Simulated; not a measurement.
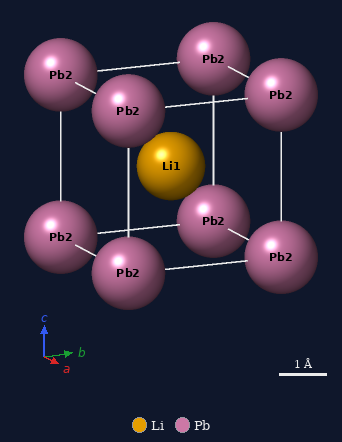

The structure (spheres-only view of the reduced cell, seen slightly off an axis; atoms are numbered from 1 in the order of the input).

**Run report: LiPb, single-point calculation**

LiPb (2 atoms in the cell), computed with DFT PBE, spin-orbit coupling, plane waves, PAW.

The structure derives from an entry of the Crystallography Open Database. It belongs to a series of runs on one base structure; here: bulk with spin-orbit coupling. Figures and captions count atoms from 1; the log counts them from 0 in places.

## Input file
```yaml
crystal:
  lattice:
    - [3.5750599718, 0.0, 0.0]
    - [0.0016502901, 5.0564814612, 0.0]
    - [0.000825145, 2.5282407306, 2.5276573996]
  atoms:
    - { symbol: Li, position: [0.5, 0.5, 0.0] }
    - { symbol: Pb, position: [0.0, 0.0, 0.0] }
basis:
  ecutwfc: 420
kpoints:
  mp_grid: { grid: [10, 7, 14] }
hamiltonian:
  xc: pbe
scf:
  occupations: { method: gaussian, width: 0.1 }
output:
  forces: true
  stress: true
  eigenvalues: true
magnetization:
  noncollinear: true
  spin_orbit: true
```

Command:
```bash
dft run input.yaml --threads 2 --pin off --max-ram 5632MiB --backend cpu --events-out ev --progress --plain --runs-dir out
```

## Log
```
Warning: crystal.symmetry: narrowed to the stabiliser of the k-point mesh — unitary ops 12 → 4, anti-unitary 12 → 4; excluded 16 operations that carry a point of the 10×7×14 mesh (shift [0, 0, 0]) off the mesh (the run samples exactly the mesh kpoints.mp_grid names, as under crystal.symmetry.detect: false, and its converged state has the mesh's symmetry, not the crystal's; ε∞, the Born charges and the force constants of a linear response (`dielectric:` by the response, `phonons.method: dfpt`) are averaged over those of the crystal's operations that the state keeps within a tolerance, where `mesh_tensors`, `unaveraged_element` or `gamma_mean_max_change_ev_ang2` stands beside them; a row that `dielectric.field_direction` solves alone is averaged likewise, with nothing beside; a Γ-centred mesh of equal divisions is mapped onto itself by every operation and keeps the whole group, as does a half-shifted one under kpoints.further_shifts: images)
Engine: dft, aarch64-unknown-linux-gnu
Pseudopotentials: kind: paw_fr
Pseudopotential: Li, paw_fr, valence charge 3, recommended cutoff 420 eV (normal), Li.paw#standard-fr
Pseudopotential: Pb, paw_fr, valence charge 14, recommended cutoff 420 eV (normal), Pb.paw#standard-fr
Functional definition: PBE
  parameter kappa = 0.804
  parameter beta = 0.06672455060314922
  exchange = pbe_x(kappa = kappa, mu = beta*pi^2/3)
  correlation = pbe_c(beta = beta)
non-collinear run that drives no moment, with spin-orbit: no starting moment large enough to seed its density (crystal.atoms[].spin), no starting occupations that ask for one, no magnetisation constraint and no magnetic field, so the semilocal B_xc is pinned to zero
Crystal: 2 atoms, lattice volume = 45.693 Å³
Basis set: ecut = 420 eV, 895 PW (Γ), exchange–correlation on 48×72×48 points (8 copies of the dense FFT grid, shifted against one another)
Bands: 26, of which v1, the nominal top of the filled ones, is band 17 counted from 1 (16 counted from 0)
Symmetry: 4 space group operations + 4 with time reversal
k-points: 288 of 980
Projection manifold: j_resolved (fully-relativistic pseudo-atomic orbitals)
Non-local potential: Li, projectors of the file, l = 0: 3, l = 1: 4, l = 2: 2
Non-local potential: Pb, projectors of the file, l = 0: 2, l = 1: 4, l = 2: 4, l = 3: 4
PAW form: soft (Blöchl's): semilocal exchange-correlation on the pseudo side does not see the compensation charge
PAW one-centre angular grid: Li, 110 points (default); XC on 64 Gauss nodes
PAW one-centre angular grid: Pb, 590 points (default); XC on 96 Gauss nodes
Initial density: superposition of atomic densities (chi_scale 0.1, normalization cell, long waves kept (reshape's long-wave potential 0.00 eV rms))
Initial wavefunctions: pseudopotential atomic-orbital guess
Functional: x = pbe(κ = 0.804, μ = 0.2195149727645171), c = pbe(β = 0.06672455060314922)
SCF iter   1: F=—  HF=-12150.520135 eV  |F-HF|=—  |Δ(HF+E_count)|=         —  Δρ=2.14e-2  dr2=2.83e-1  dr2_m=0.00e0 (ungated)  ethr=3.10e-3  |M|=0.00e0 ∫|m|=0.00e0 μB  |m|>n=0.0e0 m-floor=0.0e0 τ_xc=0.0e0  β_m=0.30  ⟨swp⟩=11.9  Hψ=25914  notcnv=0  defer=46
preconditioner: auto → none  [metal: Δε(μ)=0.021 eV  Ē_g=16.824 eV  σ=0.100 eV  W_gap=0.12  n_scr=6 (ndim 8)  ℏωp=21.3 eV  f_vac=0.000  D(μ)=0.90/eV (n_scr^D=6)  sad-step TF]
SCF iter   2: F=—  HF=-12150.461594 eV  |F-HF|=—  |Δ(HF+E_count)|=   5.85e-2  Δρ=1.65e-2  dr2=1.71e-1  dr2_m=0.00e0 (ungated)  ethr=1.66e-3  |M|=0.00e0 ∫|m|=0.00e0 μB  |m|>n=0.0e0 m-floor=0.0e0 τ_xc=0.0e0  β_m=0.65  ⟨swp⟩=1.9  Hψ=5407  notcnv=0  defer=1018
SCF iter   3: F=—  HF=-12150.385364 eV  |F-HF|=—  |Δ(HF+E_count)|=   7.62e-2  Δρ=1.39e-3  dr2=6.50e-4  dr2_m=0.00e0 (ungated)  ethr=1.00e-3  |M|=0.00e0 ∫|m|=0.00e0 μB  |m|>n=0.0e0 m-floor=0.0e0 τ_xc=0.0e0  β_m=0.76  ⟨swp⟩=3.9  Hψ=6624  notcnv=0  defer=1168
SCF iter   4: F=—  HF=-12150.385109 eV  |F-HF|=—  |Δ(HF+E_count)|=   2.55e-4  Δρ=2.77e-4  dr2=3.84e-5  dr2_m=0.00e0 (ungated)  ethr=3.82e-6  |M|=0.00e0 ∫|m|=0.00e0 μB  |m|>n=0.0e0 m-floor=0.0e0 τ_xc=0.0e0  β_m=0.81  ⟨swp⟩=2.0  Hψ=6467  notcnv=0  defer=1172
SCF iter   5: F=—  HF=-12150.385106 eV  |F-HF|=—  |Δ(HF+E_count)|=   2.86e-6  Δρ=9.95e-5  dr2=3.57e-6  dr2_m=0.00e0 (ungated)  ethr=2.26e-7  |M|=0.00e0 ∫|m|=0.00e0 μB  |m|>n=0.0e0 m-floor=0.0e0 τ_xc=0.0e0  β_m=0.78  ⟨swp⟩=2.0  Hψ=5645  notcnv=0  defer=1178
SCF iter   6: F=—  HF=-12150.385106 eV  |F-HF|=—  |Δ(HF+E_count)|=   1.61e-7  Δρ=2.03e-5  dr2=1.01e-7  dr2_m=0.00e0 (ungated)  ethr=2.10e-8  |M|=0.00e0 ∫|m|=0.00e0 μB  |m|>n=0.0e0 m-floor=0.0e0 τ_xc=0.0e0  β_m=0.89  ⟨swp⟩=2.0  Hψ=5112  notcnv=0  defer=1178
SCF iter   7: F=-12150.385106 eV  HF=-12150.385106 eV  |F-HF|=4.22e-10  |Δ(HF+E_count)|=   3.67e-8  Δρ=2.65e-6  dr2=1.75e-9  dr2_m=0.00e0 (ungated)  ethr=5.88e-10  |M|=0.00e0 ∫|m|=0.00e0 μB  |m|>n=0.0e0 m-floor=0.0e0 τ_xc=0.0e0  ⟨swp⟩=11.2  Hψ=20038  notcnv=0
SCF 1 converged in 7 iterations: F = -12150.385106 eV  dr2 = 1.75e-9
  greatest PAW one-centre occupation: 1.000 electrons in one spin orbital (limit 2), on the Li atom at site 0 (counted from 0), in its partial waves of l = 0
SCF converged after 7 iterations
Magnetization: |M| = 0.0000 μB,  M = (+0.0000, +0.0000, +0.0000) μB
Absolute magnetization: 0.0000 μB (∫|m|)
  site 0: m = (+0.0000, +0.0000, +0.0000) μB, |m| = 0.0000 μB  (R = 1.28 Å)
  site 1: m = (+0.0000, +0.0000, +0.0000) μB, |m| = 0.0000 μB  (R = 1.28 Å)
Free energy (F): -12150.385106 eV
Harris-Foulkes:  -12150.385106 eV  (|F-HF|=4.22e-10)
Internal energy: -12150.380982 eV  (E = F + TS)
E sigma→0 (E₀):  -12150.383044 eV
Entropy (-TS):   -0.004125 eV (-2.062 meV/atom)
Fermi energy:    7.892920 eV
--- Per-component energies (eV) ---
  E_band       = -146.906055
  E_kinetic    = 312.535051
  E_local      = -1268.395570  (includes V_loc(G=0)·N_el)
  E_nonlocal   = 317.057978
  E_hartree    = 494.652787
  E_xc         = -231.218103
  E_vxc        = -146.188317  (∫ρ·V_xc dr)
  E_paw        = -10467.973005  (= ΣΔE_a)
  E_vpaw       = -351.219457  (= ΣTr[D̂ρ^β])
  E_aug_tail   = 0.000059  (compensation charges beyond the density's cutoff)
  E_ewald      = -1307.040178
  E_smearing   = -0.004125  (= −TS)
  E_closure    = -0.000000  (closes the sum)
  Σ components = -12150.385106   (vs F -12150.385106, Δ=0.00e0)
--- Forces (eV/Å), atoms counted from 1 ---
  atom   1  Li     0.00000000     0.00000000     0.00000000
  atom   2  Pb     0.00000000    -0.00000000     0.00000000
  max |Σ_I F_I| component: 3.16e-30 eV/Å
--- Stress (GPa, compression-positive) ---
       -0.283671      -0.004173      -0.000000
       -0.004173      -0.037161      -0.000000
       -0.000000      -0.000000      -0.033539
  P = ⅓ Tr σ = -0.1181 GPa (-1.181 kbar)
--- Band table (eV; the first three rows and the last of 288) ---
  k-point 0: bands = ["-38.9676", "-38.9676", "-10.1901", "-10.1901", "-10.1892", "-10.1892", "-7.6725", "-7.6725", "-7.6715", "-7.6715", "-7.5209", "-7.5209", "-2.3653", "-2.3653", "8.9218", "8.9218", "10.5641", "10.5641", "10.5658", "10.5658", "13.0643", "13.0643", "14.2830", "14.2830", "14.2835", "14.2835"]
  k-point 1: bands = ["-38.9675", "-38.9675", "-10.1894", "-10.1894", "-10.1860", "-10.1860", "-7.6703", "-7.6703", "-7.6645", "-7.6645", "-7.5262", "-7.5262", "-2.2669", "-2.2669", "8.6412", "8.6412", "9.9519", "9.9519", "10.4960", "10.4960", "13.4536", "13.4536", "14.6743", "14.6743", "15.0259", "15.0259"]
  k-point 2: bands = ["-38.9672", "-38.9672", "-10.1874", "-10.1874", "-10.1775", "-10.1775", "-7.6643", "-7.6643", "-7.6444", "-7.6444", "-7.5409", "-7.5409", "-1.9751", "-1.9751", "7.8771", "7.8771", "8.8649", "8.8649", "10.6951", "10.6951", "13.8097", "13.8097", "15.9586", "15.9586", "16.6314", "16.6314"]
  k-point 287: bands = ["-38.9654", "-38.9654", "-10.1637", "-10.1637", "-10.1505", "-10.1505", "-7.6525", "-7.6525", "-7.5765", "-7.5765", "-7.5313", "-7.5313", "0.6474", "0.6474", "5.2886", "5.2886", "7.7905", "7.7905", "8.8159", "8.8159", "11.3005", "11.3005", "12.5693", "12.5693", "14.5254", "14.5254"]
```

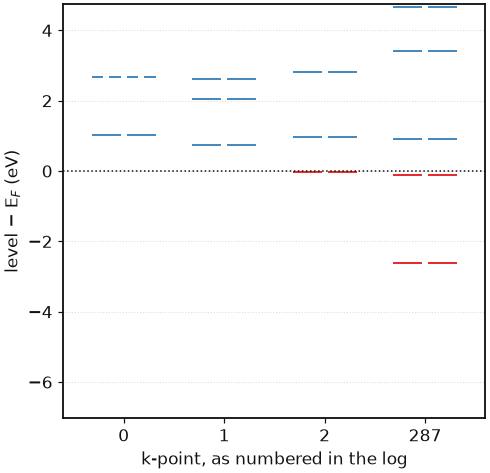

Kohn–Sham levels near the Fermi level (dotted) at the few k-points that the log prints; levels within 0.02 eV of each other stand side by side. The system is metallic on the full mesh.

## Summary

| quantity | value |
| --- | --- |
| outcome | converged |
| space group (tolerance 0.01 Å) | Pm-3m (221) |
| electrons treated | 17 |
| free energy | −12150.3851 eV |
| Fermi energy | 7.893 eV |
| gap on the k-point mesh | none (metallic) |
| net moment of the cell | 0.00 μB |
| integrated absolute moment | 0.00 μB |
| pressure | −0.12 GPa |
| largest force (length of the vector) | under 0.001 eV/Å |
| hardware | 2 threads of Arm Neoverse V1, 24 GiB of memory available, shared host |
| wall time | 25 s (CPU time 50 s) |
| peak memory | 0.8 GiB |

## Notes

The program warns: the k-point mesh lowers the symmetry that the run can use.
